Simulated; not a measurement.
# MgO (Fm-3m): C_Mg, q = +2

One charge state (+2) of a substitutional impurity in MgO (Fm-3m), run in a cell of 54 host atoms with 1 Mg taken out and 1 C put in.

Main program and level: unnamed code; plane-wave PAW DFT, r2SCAN; relaxation and single points of a defect supercell at fixed charge in a uniform background.

## Step 1: The starting structure

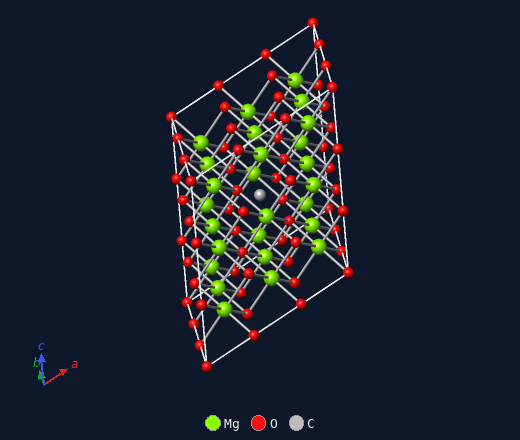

The cell as given, slightly off an axis (magnesium green, oxygen red, carbon light grey). Bonds to atoms that aren't drawn are left out. Some periodic images of atoms are drawn too.

The cell holds 54 atoms: 26 Mg, 27 O and 1 C. Cell: a = 8.925 Å, b = 8.925 Å, c = 8.925 Å, α = 60.0°, β = 60.0°, γ = 60.0°. It derives from MgO (space group Fm-3m). Nearest the centre at fractional (0.667, 0.667, 0.333): C51 at 0.00 Å, O28 at 2.10 Å, O44 at 2.10 Å, O32 at 2.10 Å, O34 at 2.10 Å, O46 at 2.10 Å, O50 at 2.10 Å, Mg9 at 2.98 Å. The cell carries charge +2.

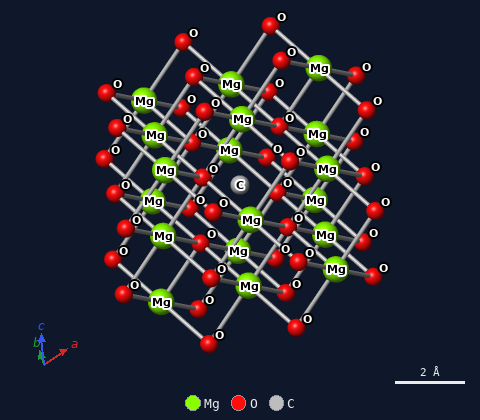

The atoms within 5 Å of the centre.

As a file:

```xyz
54
Lattice="0.0000 6.3112 6.3112 6.3112 0.0000 6.3112 6.3112 6.3112 0.0000" Properties=species:S:1:pos:R:3 pbc="T T T"
Mg    0.0000    0.0000    0.0000
O     2.1037    2.1037    2.1037
Mg    2.1037    2.1037    0.0000
O     4.2075    4.2075    2.1037
Mg    4.2075    4.2075    0.0000
O     6.3112    6.3112    2.1037
Mg    2.1037    0.0000    2.1037
O     4.2075    2.1037    4.2075
Mg    4.2075    2.1037    2.1037
O     6.3112    4.2075    4.2075
Mg    6.3112    4.2075    2.1037
O     8.4150    6.3112    4.2075
Mg    4.2075    0.0000    4.2075
O     6.3112    2.1037    6.3112
Mg    6.3112    2.1037    4.2075
O     8.4150    4.2075    6.3112
Mg    8.4150    4.2075    4.2075
O    10.5187    6.3112    6.3112
Mg    0.0000    2.1037    2.1037
O     2.1037    4.2075    4.2075
Mg    2.1037    4.2075    2.1037
O     4.2075    6.3112    4.2075
Mg    4.2075    6.3112    2.1037
O     6.3112    8.4150    4.2075
Mg    2.1037    2.1037    4.2075
O     4.2075    4.2075    6.3112
Mg    4.2075    4.2075    4.2075
O     6.3112    6.3112    6.3112
Mg    6.3112    6.3112    4.2075
O     8.4150    8.4150    6.3112
Mg    4.2075    2.1037    6.3112
O     6.3112    4.2075    8.4150
Mg    6.3112    4.2075    6.3112
O     8.4150    6.3112    8.4150
Mg    8.4150    6.3112    6.3112
O    10.5187    8.4150    8.4150
Mg    0.0000    4.2075    4.2075
O     2.1037    6.3112    6.3112
Mg    2.1037    6.3112    4.2075
O     4.2075    8.4150    6.3112
Mg    4.2075    8.4150    4.2075
O     6.3112   10.5187    6.3112
Mg    2.1037    4.2075    6.3112
O     4.2075    6.3112    8.4150
Mg    4.2075    6.3112    6.3112
O     6.3112    8.4150    8.4150
Mg    6.3112    8.4150    6.3112
O     8.4150   10.5187    8.4150
Mg    4.2075    4.2075    8.4150
O     6.3112    6.3112   10.5187
C     6.3112    6.3112    8.4150
O     8.4150    8.4150   10.5187
Mg    8.4150    8.4150    8.4150
O    10.5187   10.5187   10.5187
```

Screening for the image-charge correction: ε∞ = 3.24, ε0 = 10.37, from a response run on this crystal (DFPT, PBEsol) at that run's own cell.

The cell's shortest repeat is 8.9 Å.

## Step 2: Relaxing the atoms, r2SCAN

Each atom starts 0.05 Å or so off its site in a random direction: a symmetric start keeps its symmetry, and would miss off-centre moves and Jahn–Teller distortions. Forces are taken at one point at (¼, ¼, ¼). The cell holds 2 electrons fewer than the neutral one, with a uniform background that keeps it neutral on the whole.

Contents of qp2.relax/input.yaml:

```yaml
crystal:
  lattice:
    - [0.0, 2.10374764, 2.10374764]
    - [2.10374764, 0.0, 2.10374764]
    - [2.10374764, 2.10374764, 0.0]
  atoms:
    - { symbol: Mg, position: [0.0, 0.0, 0.0] }
    - { symbol: O, position: [0.5, 0.5, 0.5] }
  supercell: [3, 3, 3]
  defects: [{ substitution: { at: 50, symbol: C } }]
total_charge: 2
basis:
  ecutwfc: 500
  xc_grid: 2
hamiltonian:
  xc: r2scan
  pseudopotentials: { kind: paw, paw: { folder: soft_1 } }
kpoints:
  mp_grid: { grid: [1, 1, 1], shift: [0.25, 0.25, 0.25] }
scf:
  occupations: { method: fixed }
  max_iter: 80
output:
  forces: true
  charged_corrections: { epsilon: 3.24, static_epsilon: 10.37 }
relax:
  f_tol: 0.02
  max_steps: 80
  random_displacement: { amplitude: 0.05, seed: 2441 }
checkpoint:
  write: "../qp2.relax.run"
  compress: false
  write_wavefunctions: true
  write_every: 100000
```

Started as:

```bash
$ dft run input.yaml --threads 4 --pin off --max-ram 7536MiB --backend cpu --events-out ev --progress --plain --runs-dir out
```

Numbers of over 12 decimals in the logs are rounded to 6 here.

Output:

```text
[... repeated set-up lines and file paths are left out, and long positions are rounded to six places ...]
Engine: dft, aarch64-unknown-linux-gnu
Pseudopotentials: kind: paw
Pseudopotential: Mg, paw, valence charge 10, recommended cutoff 500 eV (meta_gga), soft_1/Mg.paw
Pseudopotential: O, paw, valence charge 6, recommended cutoff 500 eV (meta_gga), soft_1/O.paw
Pseudopotential: C, paw, valence charge 4, recommended cutoff 500 eV (meta_gga), soft_1/C.paw
Functional definition: r2SCAN
  parameter k0 = 0.174
  parameter k1 = 0.065
  parameter a1 = 4.9479
  exchange = r2scan_x(k0 = k0, k1 = k1, a1 = a1)
  correlation = r2scan_c
Crystal: 54 atoms, lattice volume = 502.776 Å³
Basis set: ecut = 500 eV, 12675 PW (Γ), exchange–correlation on 144×144×144 points (8 copies of the dense FFT grid, shifted against one another)
Bands: 266, of which v1, the nominal top of the filled ones, is band 212 counted from 1 (211 counted from 0)
Symmetry: 1 space group operations
k-points: 1
Non-local potential: Mg, projectors of the file, l = 0: 3, l = 1: 2, l = 2: 1
Non-local potential: O, projectors of the file, l = 0: 2, l = 1: 2, l = 2: 1
Non-local potential: C, projectors of the file, l = 0: 2, l = 1: 2, l = 2: 1
PAW form: soft (Blöchl's): semilocal exchange-correlation on the pseudo side does not see the compensation charge
PAW frozen core: Mg, regenerated for the run's functional (the file was generated under x = pbe(κ = 0.804, μ = 0.219515), c = pbe(β = 0.066725))
PAW frozen core: O, regenerated for the run's functional (the file was generated under x = pbe(κ = 0.804, μ = 0.219515), c = pbe(β = 0.066725))
PAW frozen core: C, regenerated for the run's functional (the file was generated under x = pbe(κ = 0.804, μ = 0.219515), c = pbe(β = 0.066725))
PAW one-centre angular grid: Mg, 302 points (default); XC on 224 Gauss nodes
PAW one-centre angular grid: O, 302 points (default); XC on 160 Gauss nodes
PAW one-centre angular grid: C, 302 points (default); XC on 219 of its mesh's 2255 points in the sphere
Initial density: superposition of atomic densities (chi_scale 0.1, normalization cell, long waves kept (reshape's long-wave potential 0.28 eV rms))
Initial wavefunctions: pseudopotential atomic-orbital guess
Functional: x = r2scan, c = r2scan; τ floored in thin density (d = 2e-4 eV/Å³)
SCF iter   1: F=—  HF=-65783.021117 eV  |F-HF|=—  |Δ(HF+E_count)|=         —  Δρ=1.02e-1  dr2=6.01e1  dr2_τ=2.47e0  ethr=3.10e-3  ⟨swp⟩=5.0  Hψ=761  notcnv=0  defer=52
preconditioner: auto → Resta (q_TF=auto, 2.652 Å⁻¹)  ε∞=3.1  [insulator: Δε(μ)=2.273 eV  Ē_g=16.818 eV  n_scr=168 (ndim 8)  ℏωp=24.3 eV  f_vac=0.000  ε∞_Penn≈3.1]
SCF iter   2: F=—  HF=-65778.770294 eV  |F-HF|=—  |Δ(HF+E_count)|=    4.25e0  Δρ=4.88e-2  dr2=8.10e0  dr2_τ=5.63e-1  ethr=3.10e-3  ⟨swp⟩=4.0  Hψ=478  notcnv=0  defer=50
SCF iter   3: F=—  HF=-65782.189460 eV  |F-HF|=—  |Δ(HF+E_count)|=    3.42e0  Δρ=3.31e-2  dr2=6.30e0  dr2_τ=3.61e-1  ethr=1.91e-3  ⟨swp⟩=3.0  Hψ=453  notcnv=0  defer=50
SCF iter   4: F=—  HF=-65783.541410 eV  |F-HF|=—  |Δ(HF+E_count)|=    1.35e0  Δρ=3.08e-2  dr2=6.26e0  dr2_τ=4.36e-1  ethr=1.49e-3  ⟨swp⟩=2.0  Hψ=395  notcnv=0  defer=50
SCF iter   5: F=—  HF=-65782.667022 eV  |F-HF|=—  |Δ(HF+E_count)|=   8.74e-1  Δρ=1.56e-2  dr2=2.03e0  dr2_τ=4.07e-2  ethr=1.48e-3  ⟨swp⟩=2.0  Hψ=286  notcnv=0  defer=51
SCF iter   6: F=—  HF=-65782.470791 eV  |F-HF|=—  |Δ(HF+E_count)|=   1.96e-1  Δρ=1.89e-2  dr2=2.88e0  dr2_τ=6.25e-2  ethr=4.78e-4  ⟨swp⟩=2.0  Hψ=262  notcnv=0  defer=51
SCF iter   7: F=—  HF=-65782.395514 eV  |F-HF|=—  |Δ(HF+E_count)|=   7.53e-2  Δρ=5.57e-3  dr2=1.33e-1  dr2_τ=2.88e-2  ethr=4.78e-4  ⟨swp⟩=2.0  Hψ=285  notcnv=0  defer=52
SCF iter   8: F=—  HF=-65782.385574 eV  |F-HF|=—  |Δ(HF+E_count)|=   9.94e-3  Δρ=4.89e-3  dr2=1.72e-1  dr2_τ=4.19e-3  ethr=3.13e-5  ⟨swp⟩=2.0  Hψ=299  notcnv=0  defer=52
SCF iter   9: F=—  HF=-65782.378820 eV  |F-HF|=—  |Δ(HF+E_count)|=   6.75e-3  Δρ=1.98e-3  dr2=1.49e-2  dr2_τ=9.92e-4  ethr=3.13e-5  ⟨swp⟩=2.0  Hψ=218  notcnv=0  defer=52
SCF iter  10: F=—  HF=-65782.378612 eV  |F-HF|=—  |Δ(HF+E_count)|=   2.08e-4  Δρ=4.51e-3  dr2=1.35e-1  dr2_τ=3.61e-3  ethr=3.50e-6  ⟨swp⟩=2.0  Hψ=320  notcnv=0  defer=52  recentre
SCF iter  11: F=—  HF=-65782.387243 eV  |F-HF|=—  |Δ(HF+E_count)|=   8.63e-3  Δρ=5.18e-3  dr2=2.25e-1  dr2_τ=5.19e-3  ethr=3.50e-6  ⟨swp⟩=2.0  Hψ=315  notcnv=0  defer=52
SCF iter  12: F=—  HF=-65782.377897 eV  |F-HF|=—  |Δ(HF+E_count)|=   9.35e-3  Δρ=1.82e-3  dr2=1.06e-2  dr2_τ=2.71e-4  ethr=3.50e-6  ⟨swp⟩=2.0  Hψ=323  notcnv=0  defer=52
SCF iter  13: F=—  HF=-65782.381323 eV  |F-HF|=—  |Δ(HF+E_count)|=   3.43e-3  Δρ=4.14e-3  dr2=1.55e-1  dr2_τ=3.47e-3  ethr=2.50e-6  ⟨swp⟩=2.0  Hψ=218  notcnv=0  defer=51  recentre
SCF iter  14: F=—  HF=-65782.377109 eV  |F-HF|=—  |Δ(HF+E_count)|=   4.21e-3  Δρ=1.08e-3  dr2=7.28e-3  dr2_τ=1.69e-4  ethr=2.50e-6  ⟨swp⟩=1.0  Hψ=216  notcnv=0  defer=50
SCF iter  15: F=—  HF=-65782.382223 eV  |F-HF|=—  |Δ(HF+E_count)|=   5.11e-3  Δρ=1.81e-2  dr2=2.43e0  dr2_τ=5.61e-2  ethr=1.72e-6  ⟨swp⟩=1.0  Hψ=216  notcnv=0  defer=50  recentre
SCF iter  16: F=—  HF=-65782.377911 eV  |F-HF|=—  |Δ(HF+E_count)|=   4.31e-3  Δρ=4.76e-3  dr2=1.31e-1  dr2_τ=3.23e-3  ethr=1.72e-6  ⟨swp⟩=1.0  Hψ=216  notcnv=0  defer=50
SCF iter  17: F=—  HF=-65782.377910 eV  |F-HF|=—  |Δ(HF+E_count)|=   1.19e-6  Δρ=1.63e-3  dr2=1.36e-2  dr2_τ=3.55e-4  ethr=1.72e-6  ⟨swp⟩=1.0  Hψ=216  notcnv=0  defer=50
SCF iter  18: F=—  HF=-65782.377564 eV  |F-HF|=—  |Δ(HF+E_count)|=   3.46e-4  Δρ=1.05e-3  dr2=6.13e-3  dr2_τ=1.00e-4  ethr=1.72e-6  ⟨swp⟩=1.0  Hψ=216  notcnv=0  defer=50
SCF iter  19: F=—  HF=-65782.377452 eV  |F-HF|=—  |Δ(HF+E_count)|=   1.12e-4  Δρ=7.01e-4  dr2=3.28e-3  dr2_τ=6.24e-5  ethr=1.45e-6  ⟨swp⟩=1.0  Hψ=216  notcnv=0  defer=50
SCF iter  20: F=—  HF=-65782.377401 eV  |F-HF|=—  |Δ(HF+E_count)|=   5.08e-5  Δρ=4.34e-4  dr2=1.52e-3  dr2_τ=3.06e-5  ethr=7.72e-7  ⟨swp⟩=1.0  Hψ=216  notcnv=0  defer=50
SCF iter  21: F=—  HF=-65782.377389 eV  |F-HF|=—  |Δ(HF+E_count)|=   1.26e-5  Δρ=3.60e-4  dr2=9.05e-4  dr2_τ=2.01e-5  ethr=3.57e-7  ⟨swp⟩=1.0  Hψ=216  notcnv=0  defer=50
SCF iter  22: F=—  HF=-65782.377389 eV  |F-HF|=—  |Δ(HF+E_count)|=   3.99e-7  Δρ=3.70e-4  dr2=9.51e-4  dr2_τ=2.14e-5  ethr=2.13e-7  ⟨swp⟩=1.0  Hψ=216  notcnv=0  defer=50
SCF iter  23: F=—  HF=-65782.377354 eV  |F-HF|=—  |Δ(HF+E_count)|=   3.49e-5  Δρ=4.15e-4  dr2=1.03e-3  dr2_τ=3.44e-5  ethr=2.13e-7  ⟨swp⟩=2.0  Hψ=217  notcnv=0  defer=50
SCF iter  24: F=—  HF=-65782.377438 eV  |F-HF|=—  |Δ(HF+E_count)|=   8.44e-5  Δρ=8.48e-4  dr2=3.41e-3  dr2_τ=8.90e-5  ethr=2.13e-7  ⟨swp⟩=2.0  Hψ=217  notcnv=0  defer=50  recentre
[...]
relax step   4: F+E_penalty+E_count = -65785.96687411 eV  Δ(F+E_penalty+E_count) = -1.015e0 eV  max|allowed force component| = 1.768e0 eV/Å  Δτ_max = 0.1963 Å  (7 SCF iters, dr2 threshold 1.00e-4 eV, accepted)
relax step   5: F+E_penalty+E_count = -65786.93811264 eV  Δ(F+E_penalty+E_count) = -9.712e-1 eV  max|allowed force component| = 4.733e0 eV/Å  Δτ_max = 0.1953 Å  (7 SCF iters, dr2 threshold 1.00e-4 eV, accepted)
relax step   6: F+E_penalty+E_count = -65788.82023755 eV  Δ(F+E_penalty+E_count) = -1.882e0 eV  max|allowed force component| = 4.249e0 eV/Å  Δτ_max = 0.1950 Å  (7 SCF iters, dr2 threshold 1.00e-4 eV, accepted)
relax step   7: F+E_penalty+E_count = -65790.04386320 eV  Δ(F+E_penalty+E_count) = -1.224e0 eV  max|allowed force component| = 2.980e0 eV/Å  Δτ_max = 0.2000 Å  (6 SCF iters, dr2 threshold 1.00e-4 eV, accepted)
relax step   8: F+E_penalty+E_count = -65790.42027708 eV  Δ(F+E_penalty+E_count) = -3.764e-1 eV  max|allowed force component| = 7.294e-1 eV/Å  Δτ_max = 0.2000 Å  (6 SCF iters, dr2 threshold 1.00e-4 eV, accepted)
relax step   9: F+E_penalty+E_count = -65790.28773100 eV  Δ(F+E_penalty+E_count) = +1.325e-1 eV  max|allowed force component| = 5.571e-1 eV/Å  Δτ_max = 0.0752 Å  (6 SCF iters, dr2 threshold 3.33e-5 eV, rejected (line search))
relax step  10: F+E_penalty+E_count = -65790.47904198 eV  Δ(F+E_penalty+E_count) = -5.876e-2 eV  max|allowed force component| = 7.159e-2 eV/Å  Δτ_max = 0.0349 Å  (8 SCF iters, accepted)
relax step  11: F+E_penalty+E_count = -65790.47584499 eV  Δ(F+E_penalty+E_count) = +3.197e-3 eV  max|allowed force component| = 3.787e-1 eV/Å  Δτ_max = 0.0232 Å  (6 SCF iters, rejected (line search))
SCF iter   1: F=—  HF=-65790.477065 eV  |F-HF|=—  |Δ(HF+E_count)|=         —  Δρ=1.03e-3  dr2=2.36e-3  dr2_τ=1.89e-2  ethr=5.21e-6  ⟨swp⟩=5.0  Hψ=578  notcnv=0  defer=52
SCF iter   2: F=—  HF=-65790.479110 eV  |F-HF|=—  |Δ(HF+E_count)|=   2.05e-3  Δρ=5.11e-4  dr2=5.37e-4  dr2_τ=5.22e-5  ethr=5.57e-7  ⟨swp⟩=2.0  Hψ=393  notcnv=0  defer=52
SCF iter   3: F=—  HF=-65790.479246 eV  |F-HF|=—  |Δ(HF+E_count)|=   1.37e-4  Δρ=1.34e-4  dr2=5.56e-5  dr2_τ=8.54e-6  ethr=1.27e-7  ⟨swp⟩=3.0  Hψ=434  notcnv=0  defer=52
SCF iter   4: F=—  HF=-65790.479831 eV  |F-HF|=—  |Δ(HF+E_count)|=   5.84e-4  Δρ=3.56e-5  dr2=4.25e-6  dr2_τ=6.96e-7  ethr=1.31e-8  ⟨swp⟩=3.0  Hψ=430  notcnv=0  defer=48
SCF iter   5: F=—  HF=-65790.479832 eV  |F-HF|=—  |Δ(HF+E_count)|=   1.78e-6  Δρ=1.11e-5  dr2=4.66e-7  dr2_τ=5.68e-8  ethr=1.00e-9  ⟨swp⟩=3.0  Hψ=405  notcnv=0  defer=48
SCF iter   6: F=-65790.479832 eV  HF=-65790.479832 eV  |F-HF|=2.64e-8  |Δ(HF+E_count)|=   1.25e-7  Δρ=4.32e-6  dr2=6.92e-8  dr2_τ=1.09e-8  ethr=2.36e-11  ⟨swp⟩=5.0  Hψ=848  notcnv=0
SCF 12 converged in 6 iterations: F = -65790.479832 eV  dr2 = 6.92e-8
relax step  12: F+E_penalty+E_count = -65790.47983241 eV  Δ(F+E_penalty+E_count) = -7.904e-4 eV  max|allowed force component| = 1.648e-2 eV/Å  Δτ_max = 0.0064 Å  (6 SCF iters, accepted)
NSCF: frozen V_eff on 1 k-points
the band table was solved once a step of the walk had ended and its energy, with any forces and stress, was formed, with the checks that follow a solve (1123 applications of the Hamiltonian). They found nothing against the state; [...]
iter 1 solved again at ethr=1.62e-11 eV; its pass at ethr=3.10e-3 eV (dr2=6.88e-8 eV) is discarded
SCF iter   1: F=—  HF=-65790.479832 eV  |F-HF|=—  |Δ(HF+E_count)|=         —  Δρ=4.32e-6  dr2=6.91e-8  dr2_τ=1.09e-8  ethr=1.62e-11  ⟨swp⟩=1.0  Hψ=738  notcnv=0
SCF iter   2: F=-65790.479832 eV  HF=-65790.479832 eV  |F-HF|=5.38e-9  |Δ(HF+E_count)|=   2.40e-9  Δρ=1.53e-6  dr2=9.63e-9  dr2_τ=1.63e-9  ethr=1.62e-11  ⟨swp⟩=4.0  Hψ=664  notcnv=0
SCF 13 converged in 2 iterations: F = -65790.479832 eV  dr2 = 9.63e-9
NSCF: frozen V_eff on 1 k-points
the band table was solved once a step of the walk had ended and its energy, with any forces and stress, was formed, with the checks that follow a solve (794 applications of the Hamiltonian). They found nothing against the state; [...]
SCF converged after 2 iterations
Free energy (F): -65790.479832 eV
Harris-Foulkes:  -65790.479832 eV  (|F-HF|=5.38e-9)
Internal energy: -65790.479832 eV  (E = F + TS)
E sigma→0 (E₀):  -65790.479832 eV
Fermi energy:    7.828799 eV
--- Per-component energies (eV) ---
  E_band       = -8212.233788
  E_kinetic    = 6596.792353
  E_local      = -45300.254535  (includes V_loc(G=0)·N_el)
  E_nonlocal   = 6486.681509
  E_hartree    = 15165.070305
  E_xc         = -2664.121856
  E_vxc        = -3836.226956  (∫ρ·V_xc dr)
  E_paw        = -12466.034962  (= ΣΔE_a)
  E_vpaw       = -2734.942037  (= ΣTr[D̂ρ^β])
  E_aug_tail   = 0.006915  (compensation charges beyond the density's cutoff)
  E_vtau       = 245.568796  (kinetic-family band-sum trace: ∫τ·v_τ [+ j·A + Jᵃ·Aᵃ] dr)
  E_ewald      = -33607.050967
  E_core_change = -1.568594  (= ΣΔE_core)
  E_smearing   = -0.000000  (= −TS)
  E_closure    = 0.000000  (closes the sum)
  E_deformation_potential = 36.197150  (in the stress; not in F)
  Σ components = -65790.479832   (vs F -65790.479832, Δ=0.00e0)
--- Forces (eV/Å), atoms counted from 1 ---
  atom   1  Mg     0.00763677    -0.00580381    -0.00147964
  atom   2  O      0.00412213     0.01188508     0.00108756
  [... 25 atoms left out ...]
  atom  28  O     -0.00623048     0.00466281     0.00692561
  [... 3 atoms left out ...]
  atom  32  O     -0.00833544    -0.00048120     0.00685910
  [... 1 atom left out ...]
  atom  34  O      0.00382713     0.00364015     0.00406192
  atom  35  Mg    -0.00007463     0.00428966    -0.00396936
  [... 8 atoms left out ...]
  atom  44  O     -0.00087453     0.00156531     0.00233971
  [... 1 atom left out ...]
  atom  46  O     -0.00210838    -0.00531412     0.00054607
  atom  47  Mg    -0.00422847     0.00240997     0.00262434
  [... 2 atoms left out ...]
  atom  50  O     -0.00319026    -0.00021190    -0.00573723
  atom  51  C      0.01369565    -0.00715383    -0.01637894
  [... 1 atom left out ...]
  atom  53  Mg    -0.00294079     0.00743801     0.00455396
  [... 1 atom left out ...]
  max |Σ_I F_I| component: 8.36e-3 eV/Å
--- Charged-cell corrections in eV (Makov–Payne, q = +2.000 e, ε = 10.370) ---
  F (periodic)     = -65790.479832  (uncorrected; the corrections below are reported, never added to it)
  E_corr1          = +1.008752  (monopole, q²α_M/2εL)
  F Makov-Payne    = -65789.471080  (F + E_corr1; no measured alignment; for a localised charge, not one spread in a band: unchecked)
  no potential alignment in this run, which stands beside a crystal: run the host's input off dft write-host-input, and read the two finished runs by dft place-levels (neither reads a slab, a wire or a sheet, whose cell leaves a vacuum)
--- Band table (eV) ---
  k-point 0: bands = ["-67.6620", "-67.6613", "-67.6599", "-67.6227", [... 258 left out ...] "21.1717", "21.2346", "21.2356", "21.3448"]
--- Relaxed structure (12 steps of the walk, 10 accepted, 0 SCFs on fresh bases) ---
  F+E_penalty+E_count = -65790.47983241 eV   max|allowed force component| = 1.648e-2 eV/Å
  atoms:
    - { symbol: Mg, position: [0.002562, 0.001038, -0.001773] }
    - { symbol: O, position: [0.173316, 0.162081, 0.161976] }
    [... 25 atoms left out ...]
    - { symbol: O, position: [0.520602, 0.549670, 0.465251] }
    [... 3 atoms left out ...]
    - { symbol: O, position: [0.520633, 0.799958, 0.214950] }
    [... 1 atom left out ...]
    - { symbol: O, position: [0.519906, 0.800086, 0.465370] }
    - { symbol: Mg, position: [0.312547, 0.665408, 0.691500] }
    [... 8 atoms left out ...]
    - { symbol: O, position: [0.844429, 0.489993, 0.155257] }
    [... 1 atom left out ...]
    - { symbol: O, position: [0.844528, 0.490266, 0.510208] }
    - { symbol: Mg, position: [0.680584, 0.332443, 0.667928] }
    [... 2 atoms left out ...]
    - { symbol: O, position: [0.844505, 0.844935, 0.155554] }
    - { symbol: C, position: [0.535945, 0.711331, 0.376600] }
    [... 1 atom left out ...]
    - { symbol: Mg, position: [0.680618, 0.654178, 0.667916] }
    [... 1 atom left out ...]
```

The job ended after 3.1 min (4 threads of Arm Neoverse V1, shared host; peak memory 1.5 GiB).

(Continued in part 2 of 2.)

[Logs are printed without paths, hosts, clocks, repeated set-up lines and the standing remarks that a program may print on its own settings, such as how far it seeks lower states.]

[Hosts, paths, dates, database ids (printed as entryN), source tags and the programs' standing remarks are cut or masked in the printed files.]

[A defect's name tells the site on which it was built; relaxed atoms can leave that site.]

[For some hosts the program warned that the k-mesh of the response run may be too coarse for force constants and the static dielectric constant; such warnings are not shown here.]
